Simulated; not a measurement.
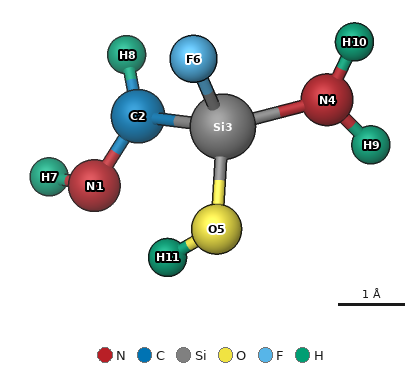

Figure 1. The input geometry (ball-and-stick view, seen at a tilt; atoms are numbered from 1 in the order of the input).

CH₅FN₂OSi: molecular dynamics

The run: molecular dynamics of CH₅FN₂OSi. Method and program: RKS revPBE-d4/6-31G*.

The geometry comes from this level: PBE0-D4/def2-TZVP. Figures and captions count atoms from 1; the log counts them from 0 in places.

What the program printed:
```
Functional definition: revPBE
  name "revPBE"
  cite "Zhang & Yang, Phys. Rev. Lett. 80, 890 (1998) doi:10.1103/PhysRevLett.80.890"
  cite "Perdew, Burke & Ernzerhof, Phys. Rev. Lett. 77, 3865 (1996) doi:10.1103/PhysRevLett.77.3865"
  parameter kappa = 1.245
  parameter beta = 0.06672455060314922
  exchange = pbe_x(kappa = kappa, mu = beta*pi^2/3)
  correlation = pbe_c(beta = beta)
1212 factors; their error is unknown
mean field evaluation 1: about -16722.6029 eV, gradient 9.0e1 eV
mean field evaluation 2: about -16690.9780 eV, gradient 1.5e2 eV
mean field evaluation 4: about -16737.4547 eV, gradient 1.2e1 eV
mean field evaluation 8: about -16737.7651 eV, gradient 1.0e-1 eV
mean field evaluation 16: about -16737.6813 eV, gradient 2.4e-3 eV
mean field -16737.68134021 eV, -615.0984440448 hartree, gradient 3.4e-5 eV, S^2 0.000000; 0 other end points of the search recorded, 0 dependent functions left out
the calculation of the forces begins
reference -16737.68138187 eV, -615.0984455757 hartree; 28, 28 occupied and 76, 76 virtual orbitals, 1212 factors
md step     0: t =     0.00 fs  T =   636.4 K  F+E_penalty+E_count = -16738.45160961 eV  E_kin = 0.904820 eV  (30 SCF iters)
these checks for a lower state are left out or cut short: starts, cluster_reference, orbital_swaps, neighbouring_geometries, increment
1212 factors; their error is unknown
mean field -16737.62760256 eV, -615.0964692226 hartree, gradient 8.9e-6 eV, S^2 0.000000; 0 other end points of the search recorded, 0 dependent functions left out
the calculation of the forces begins
reference -16737.62764405 eV, -615.0964707473 hartree; 28, 28 occupied and 76, 76 virtual orbitals, 1212 factors
md step     1: t =     1.00 fs  T =   535.1 K  F+E_penalty+E_count = -16738.39718467 eV  E_kin = 0.760895 eV  (32 SCF iters, 5 dispersion substeps)
[... from here on the SCF iterations and repeated set-up lines of each step are left out, up to the last step ...]
md step     2: t =     2.00 fs  T =   535.4 K  F+E_penalty+E_count = -16738.36107845 eV  E_kin = 0.761225 eV  (32 SCF iters, 5 dispersion substeps)
md step     3: t =     3.00 fs  T =   596.0 K  F+E_penalty+E_count = -16738.37243848 eV  E_kin = 0.847465 eV  (32 SCF iters, 5 dispersion substeps)
md step     4: t =     4.00 fs  T =   568.5 K  F+E_penalty+E_count = -16738.33142285 eV  E_kin = 0.808289 eV  (32 SCF iters, 5 dispersion substeps)
md step     5: t =     5.00 fs  T =   515.7 K  F+E_penalty+E_count = -16738.20672987 eV  E_kin = 0.733224 eV  (32 SCF iters, 5 dispersion substeps)
md step     6: t =     6.00 fs  T =   405.6 K  F+E_penalty+E_count = -16738.09202322 eV  E_kin = 0.576743 eV  (32 SCF iters, 5 dispersion substeps)
md step     7: t =     7.00 fs  T =   364.2 K  F+E_penalty+E_count = -16738.06633636 eV  E_kin = 0.517855 eV  (32 SCF iters, 5 dispersion substeps)
md step     8: t =     8.00 fs  T =   409.8 K  F+E_penalty+E_count = -16738.11773444 eV  E_kin = 0.582724 eV  (33 SCF iters, 5 dispersion substeps)
md step     9: t =     9.00 fs  T =   459.4 K  F+E_penalty+E_count = -16738.15861585 eV  E_kin = 0.653206 eV  (33 SCF iters, 5 dispersion substeps)
md step    10: t =    10.00 fs  T =   458.5 K  F+E_penalty+E_count = -16738.11439980 eV  E_kin = 0.651948 eV  (33 SCF iters, 5 dispersion substeps)
md step    11: t =    11.00 fs  T =   436.1 K  F+E_penalty+E_count = -16738.07941589 eV  E_kin = 0.620139 eV  (33 SCF iters, 5 dispersion substeps)
md step    12: t =    12.00 fs  T =   546.2 K  F+E_penalty+E_count = -16738.16032743 eV  E_kin = 0.776629 eV  (33 SCF iters, 5 dispersion substeps)
md step    13: t =    13.00 fs  T =   562.8 K  F+E_penalty+E_count = -16738.18613443 eV  E_kin = 0.800167 eV  (33 SCF iters, 5 dispersion substeps)
md step    14: t =    14.00 fs  T =   530.8 K  F+E_penalty+E_count = -16738.10993058 eV  E_kin = 0.754728 eV  (33 SCF iters, 5 dispersion substeps)
md step    15: t =    15.00 fs  T =   472.5 K  F+E_penalty+E_count = -16738.04556478 eV  E_kin = 0.671830 eV  (33 SCF iters, 5 dispersion substeps)
md step    16: t =    16.00 fs  T =   505.1 K  F+E_penalty+E_count = -16738.05548513 eV  E_kin = 0.718121 eV  (32 SCF iters, 5 dispersion substeps)
md step    17: t =    17.00 fs  T =   491.9 K  F+E_penalty+E_count = -16738.10273893 eV  E_kin = 0.699372 eV  (32 SCF iters, 5 dispersion substeps)
md step    18: t =    18.00 fs  T =   558.0 K  F+E_penalty+E_count = -16738.11783229 eV  E_kin = 0.793400 eV  (31 SCF iters, 5 dispersion substeps)
md step    19: t =    19.00 fs  T =   517.1 K  F+E_penalty+E_count = -16738.05281604 eV  E_kin = 0.735176 eV  (32 SCF iters, 5 dispersion substeps)
md step    20: t =    20.00 fs  T =   489.6 K  F+E_penalty+E_count = -16737.99873505 eV  E_kin = 0.696092 eV  (32 SCF iters, 5 dispersion substeps)
md step    21: t =    21.00 fs  T =   549.2 K  F+E_penalty+E_count = -16738.10740081 eV  E_kin = 0.780915 eV  (32 SCF iters, 5 dispersion substeps)
md step    22: t =    22.00 fs  T =   641.8 K  F+E_penalty+E_count = -16738.20018598 eV  E_kin = 0.912569 eV  (33 SCF iters, 5 dispersion substeps)
md step    23: t =    23.00 fs  T =   672.7 K  F+E_penalty+E_count = -16738.14677671 eV  E_kin = 0.956488 eV  (32 SCF iters, 5 dispersion substeps)
md step    24: t =    24.00 fs  T =   586.6 K  F+E_penalty+E_count = -16738.01192322 eV  E_kin = 0.834048 eV  (33 SCF iters, 5 dispersion substeps)
md step    25: t =    25.00 fs  T =   556.4 K  F+E_penalty+E_count = -16737.94193986 eV  E_kin = 0.791070 eV  (33 SCF iters, 5 dispersion substeps)
md step    26: t =    26.00 fs  T =   535.6 K  F+E_penalty+E_count = -16737.98096001 eV  E_kin = 0.761551 eV  (33 SCF iters, 5 dispersion substeps)
md step    27: t =    27.00 fs  T =   555.6 K  F+E_penalty+E_count = -16738.01506575 eV  E_kin = 0.789946 eV  (33 SCF iters, 5 dispersion substeps)
md step    28: t =    28.00 fs  T =   502.4 K  F+E_penalty+E_count = -16737.92699894 eV  E_kin = 0.714413 eV  (34 SCF iters, 5 dispersion substeps)
md step    29: t =    29.00 fs  T =   374.3 K  F+E_penalty+E_count = -16737.80115482 eV  E_kin = 0.532237 eV  (34 SCF iters, 5 dispersion substeps)
these checks for a lower state are left out or cut short: starts, cluster_reference, orbital_swaps, neighbouring_geometries, increment
1212 factors; their error is unknown
mean field -16737.10074646 eV, -615.0771076180 hartree, gradient 1.2e-5 eV, S^2 0.000000; 0 other end points of the search recorded, 0 dependent functions left out
the calculation of the forces begins
reference -16737.10078753 eV, -615.0771091274 hartree; 28, 28 occupied and 76, 76 virtual orbitals, 1212 factors
1212 factors; their error is unknown
mean field evaluation 256: about -16680.8018 eV, gradient 1.6e2 eV
mean field -16737.10074646 eV, -615.0771076180 hartree, gradient 2.8e-5 eV, S^2 0.000000; 1 other end points of the search recorded, 0 dependent functions left out
the calculation of the forces begins
reference -16737.10078753 eV, -615.0771091274 hartree; 28, 28 occupied and 76, 76 virtual orbitals, 1212 factors
md step    30: t =    30.00 fs  T =   396.4 K  F+E_penalty+E_count = -16737.83721318 eV  E_kin = 0.563613 eV  (32 SCF iters, 5 dispersion substeps)
```

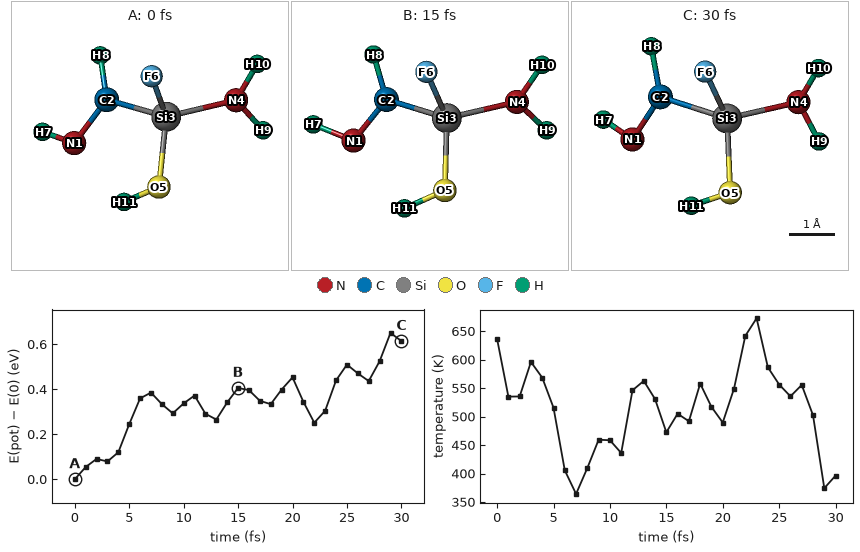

Figure 2. Frames of the molecular dynamics (ball-and-stick, seen at a tilt) above the curves, on which the letters mark them. The trajectory kept here has 31 frames over 30 fs. The temperature starts at 636 K, ranges from 364 to 673 K and averages 525 K over the second half. The potential energy ends 0.614 eV above its first value. After an unweighted best fit of the last frame on the first, the root-mean-square displacement is 0.30 Å, and H11 has moved furthest (0.53 Å).

```
Total energy: -16737.83725425 eV, -615.1041737803 hartree
Atom 0 at     0.134927    -1.466682    -1.567874 Å, force     1.005912     2.121981     1.989986 eV/Å
Atom 1 at     0.843103    -0.646853    -0.779494 Å, force    -1.073386    -1.960330    -0.400314 eV/Å
Atom 2 at    -0.098793     0.684579     0.227966 Å, force     0.318658    -0.320824    -0.388952 eV/Å
Atom 3 at    -0.338686     0.475924     1.941744 Å, force    -0.133101    -0.928897    -2.577667 eV/Å
Atom 4 at    -1.684219     0.936000    -0.353181 Å, force     1.367228     0.347330     2.574352 eV/Å
Atom 5 at     1.113838     1.755549    -0.079586 Å, force    -0.545711     0.823177     0.443715 eV/Å
Atom 6 at     0.760081    -2.194744    -1.891246 Å, force     0.630316    -0.707908    -0.739044 eV/Å
Atom 7 at     1.981979    -0.766018    -0.545843 Å, force    -1.405213     0.045034    -0.450826 eV/Å
Atom 8 at    -1.339824     0.429026     2.079749 Å, force    -0.248524     0.253597     0.928786 eV/Å
Atom 9 at     0.241626     0.996461     2.548632 Å, force     0.356750     0.753131     1.254230 eV/Å
Atom 10 at    -1.650129     0.838274    -1.280762 Å, force    -0.272929    -0.426291    -2.634266 eV/Å
Dipole moment:     0.174910    -0.038968     0.149546 e Å
```

Trajectory as extended XYZ (Å, eV, eV/Å), 9 of the 31 frames kept, from step=0 to step=30:
```
11
Properties=species:S:1:pos:R:3:forces:R:3 step=0 time_fs=0.0 energy=-16738.45161 temperature=636.4
N     0.0073   -1.2358   -1.6996   -1.2710  -0.1180  -0.8318
C     0.7349   -0.7342   -0.7835    0.6782   0.3559   0.7926
Si   -0.0589    0.6571    0.2097    0.3178  -0.5640  -0.0812
N    -0.1185    0.4536    1.8832    0.0379  -0.2148   0.2967
O    -1.5536    0.7745   -0.4102   -1.1194   0.5322   0.2262
F     0.8601    1.9370   -0.0442    0.7297   1.0014  -0.2198
H     0.4772   -1.9843   -2.2117    0.2892  -0.4555  -0.3039
H     1.7553   -1.0952   -0.5920    0.4353  -0.0946   0.1429
H    -0.9228    0.0670    2.3446   -0.4451  -0.1912   0.2639
H     0.5258    0.8975    2.5132    0.3466   0.2384   0.3626
H    -1.6415    0.2059   -1.1888    0.0008  -0.4897  -0.6483
11
Properties=species:S:1:pos:R:3:forces:R:3 step=4 time_fs=4.0 energy=-16738.33142 temperature=568.5
N     0.0070   -1.2748   -1.6984    1.8578   0.3567   0.1376
C     0.7457   -0.7281   -0.7449   -1.0552  -0.4767  -1.2106
Si   -0.0703    0.6691    0.2023    0.7333  -0.5860   0.8460
N    -0.1623    0.4384    1.8975    0.9421   0.5744  -0.2490
O    -1.5643    0.7935   -0.3932   -1.5522  -0.0613  -1.0971
F     0.9105    1.9326   -0.0618    0.1320   0.2778  -0.0007
H     0.6593   -1.8688   -2.3038   -0.9220   0.1178   0.6736
H     1.7983   -0.9923   -0.5799    0.3841  -0.1113  -0.0901
H    -0.9733    0.0202    2.3406    0.1366   0.1975   0.3557
H     0.5619    0.9164    2.4595   -0.8507  -0.5227   0.1757
H    -1.6778    0.2627   -1.2274    0.1941   0.2338   0.4589
11
Properties=species:S:1:pos:R:3:forces:R:3 step=8 time_fs=8.0 energy=-16738.11773 temperature=409.8
N     0.0277   -1.3095   -1.6941    2.2591   1.5410   1.4100
C     0.7487   -0.7164   -0.7196    0.2321  -1.2274  -1.9395
Si   -0.0818    0.6766    0.2021    1.0109  -0.1265   1.3166
N    -0.1933    0.4286    1.9081    0.1467   0.2397  -0.1232
O    -1.5847    0.8161   -0.3852   -1.2049  -0.3984  -1.7171
F     0.9627    1.9262   -0.0791   -0.5525  -0.4195   0.2271
H     0.7386   -1.7746   -2.3072   -0.5901  -0.5442   0.2300
H     1.9021   -0.8976   -0.5755   -1.5978   0.1673  -0.3636
H    -1.0023   -0.0217    2.3806    0.8790   0.6434  -0.2859
H     0.5223    0.9008    2.4753   -0.6272  -0.4133   0.2791
H    -1.6458    0.3014   -1.2547    0.0447   0.5378   0.9665
11
Properties=species:S:1:pos:R:3:forces:R:3 step=11 time_fs=11.0 energy=-16738.07942 temperature=436.1
N     0.0535   -1.3298   -1.6823    0.8832   2.0395   1.8578
C     0.7481   -0.7133   -0.7137   -0.9423  -0.8771  -2.0608
Si   -0.0895    0.6810    0.2063    0.9747   0.1046   1.1137
N    -0.2166    0.4234    1.9107    1.5064   0.9255  -2.0562
O    -1.6059    0.8315   -0.3883   -0.2890   1.5355   1.9287
F     1.0044    1.9156   -0.0882   -1.0292  -0.7864   0.3742
H     0.7250   -1.7663   -2.3105    0.3699  -0.9969  -0.2821
H     1.8480   -0.8275   -0.5999   -0.0076  -0.1245  -0.1314
H    -0.9654    0.0167    2.3757   -1.9262  -0.8973   0.9104
H     0.4366    0.8571    2.5166    0.8031   0.4952   0.8954
H    -1.6581    0.3727   -1.1963   -0.3430  -1.4182  -2.5497
11
Properties=species:S:1:pos:R:3:forces:R:3 step=15 time_fs=15.0 energy=-16738.04557 temperature=472.5
N     0.0935   -1.3472   -1.6418   -0.6320  -0.2773  -1.3893
C     0.7381   -0.7236   -0.7286   -0.5727   0.6701  -0.1474
Si   -0.0936    0.6832    0.2173    0.6884   0.2184  -0.0888
N    -0.2505    0.4317    1.9000    0.2272   0.3665   2.5931
O    -1.6326    0.8538   -0.3808   -0.2617  -0.8332  -2.3154
F     1.0490    1.8929   -0.0909   -1.3275  -0.9593   0.4672
H     0.7294   -1.8584   -2.3157   -0.3471  -0.0230   0.8194
H     1.7977   -0.7963   -0.6691    1.7310  -0.1572   0.3063
H    -1.0755    0.0370    2.4091    0.5780   0.3845  -1.1226
H     0.3644    0.8457    2.6532   -0.5112  -0.3965  -1.3651
H    -1.7265    0.3764   -1.3127    0.4275   1.0070   2.2425
11
Properties=species:S:1:pos:R:3:forces:R:3 step=19 time_fs=19.0 energy=-16738.05282 temperature=517.1
N     0.1231   -1.3725   -1.6088   -2.6382  -1.4913  -2.1217
C     0.7365   -0.7254   -0.7417    3.5749   1.6033   1.2577
Si   -0.0934    0.6795    0.2299    0.4562   0.4912  -0.6866
N    -0.2768    0.4384    1.9091   -0.0769  -0.0671  -0.1045
O    -1.6602    0.8690   -0.3881    1.0943   0.9262   2.1497
F     1.0792    1.8632   -0.0923   -1.4686  -0.8852   0.5245
H     0.7105   -1.9708   -2.2073    0.2384  -0.1273   0.0811
H     1.9099   -0.7833   -0.7432   -1.2468   0.1592   0.6008
H    -1.1512    0.1375    2.3014   -0.7999  -0.2573  -0.1852
H     0.2596    0.8124    2.6620    0.9640   0.5288   0.3574
H    -1.7316    0.5152   -1.2576   -0.0973  -0.8804  -1.8732
11
Properties=species:S:1:pos:R:3:forces:R:3 step=22 time_fs=22.0 energy=-16738.20019 temperature=641.8
N     0.1354   -1.4003   -1.5995   -1.8626  -0.5369  -0.3729
C     0.7637   -0.7060   -0.7421    1.6414   0.6652   0.1441
Si   -0.0933    0.6771    0.2355    0.4273   0.6122  -1.0014
N    -0.2927    0.4430    1.9150   -0.2776  -0.0319   0.2239
O    -1.6755    0.8863   -0.3814    1.2650   0.0160   0.0708
F     1.0958    1.8350   -0.0934   -1.3656  -0.5814   0.5417
H     0.7383   -2.0654   -2.0820    0.4958  -0.2674  -0.4347
H     1.8985   -0.7670   -0.7374   -0.5173   0.0775   0.6355
H    -1.2420    0.1862    2.2000    0.1964   0.1178   0.1011
H     0.2580    0.8403    2.6754   -0.0057  -0.0053  -0.2192
H    -1.6979    0.5944   -1.3241    0.0028  -0.0657   0.3111
11
Properties=species:S:1:pos:R:3:forces:R:3 step=26 time_fs=26.0 energy=-16737.98096 temperature=535.6
N     0.1333   -1.4344   -1.5851    1.3752  -0.2968   0.8694
C     0.8179   -0.6689   -0.7534   -3.0071  -0.7910  -1.0870
Si   -0.0958    0.6811    0.2358    0.3911   0.2198  -0.8522
N    -0.3170    0.4531    1.9313    0.4441   0.1801  -0.6519
O    -1.6865    0.9140   -0.3643    1.4974  -0.3241  -1.5818
F     1.1095    1.7922   -0.0882   -0.9820   0.1425   0.5193
H     0.7997   -2.1934   -1.9586   -0.7156   1.0149   0.0084
H     1.8692   -0.7441   -0.6604    1.7815  -0.2453   0.4272
H    -1.3155    0.2964    2.1038    0.3577   0.2798   0.8160
H     0.2909    0.9214    2.6283   -0.9353  -0.3936  -0.2993
H    -1.6506    0.7031   -1.3714   -0.2070   0.2138   1.8320
11
Properties=species:S:1:pos:R:3:forces:R:3 step=30 time_fs=30.0 energy=-16737.83721 temperature=396.4
N     0.1349   -1.4667   -1.5679    1.0059   2.1220   1.9900
C     0.8431   -0.6469   -0.7795   -1.0734  -1.9603  -0.4003
Si   -0.0988    0.6846    0.2280    0.3187  -0.3208  -0.3890
N    -0.3387    0.4759    1.9417   -0.1331  -0.9289  -2.5777
O    -1.6842    0.9360   -0.3532    1.3672   0.3473   2.5744
F     1.1138    1.7555   -0.0796   -0.5457   0.8232   0.4437
H     0.7601   -2.1947   -1.8912    0.6303  -0.7079  -0.7390
H     1.9820   -0.7660   -0.5458   -1.4052   0.0450  -0.4508
H    -1.3398    0.4290    2.0797   -0.2485   0.2536   0.9288
H     0.2416    0.9965    2.5486    0.3568   0.7531   1.2542
H    -1.6501    0.8383   -1.2808   -0.2729  -0.4263  -2.6343
```

This output came from the following input.

Input:
```yaml
crystal:
  periodic: [false, false, false]
  atoms:
    - {symbol: N, position_ang: [0.007319, -1.235786, -1.699621]}
    - {symbol: C, position_ang: [0.734896, -0.734203, -0.783530]}
    - {symbol: Si, position_ang: [-0.058870, 0.657138, 0.209726]}
    - {symbol: N, position_ang: [-0.118537, 0.453597, 1.883226]}
    - {symbol: O, position_ang: [-1.553556, 0.774541, -0.410219]}
    - {symbol: F, position_ang: [0.860093, 1.936953, -0.044165]}
    - {symbol: H, position_ang: [0.477222, -1.984327, -2.211736]}
    - {symbol: H, position_ang: [1.755258, -1.095243, -0.591969]}
    - {symbol: H, position_ang: [-0.922845, 0.066953, 2.344630]}
    - {symbol: H, position_ang: [0.525826, 0.897470, 2.513157]}
    - {symbol: H, position_ang: [-1.641507, 0.205907, -1.188798]}
basis:
  gaussian: {orbitals: "6-31G*"}
hamiltonian: {xc: {name: revPBE}, dispersion: d4}
md: {timestep: 1 fs, n_steps: 30, ensemble: nvt_langevin, temperature: 700, initial_velocities: maxwell_boltzmann, friction: 0.01, seed: 763}
```

Launch command:
```bash
dft run in.yaml --threads 4 --pin off --events-out ev --progress --plain --max-ram 10444MiB
```

Results in brief:

- outcome: finished
- mean temperature over the second half: 525 K
- trajectory: 30 steps, 30 fs
- ensemble: nvt_langevin
- temperature in the input: 700 K
- time step: 1 fs
- potential energy (last step): −16737.8373 eV
- mean-field energy (last step): −16737.1008 eV
- dispersion energy (last step): −0.7365 eV
- SCF solution under orbital rotations (last step): stable
- largest force (length of the vector) (last step): 3.078 eV/Å
- dipole moment (last step): 1.12 D
- hardware: 4 threads of Arm Neoverse V1, 23 GiB of memory available, shared host
- wall time: 37 s (CPU time 2.3 min)
- peak memory: 0.15 GiB

Notes:

So short a trajectory is not equilibrated. The logged temperature at the start can lie below the typed one, since it is counted over all degrees of freedom.
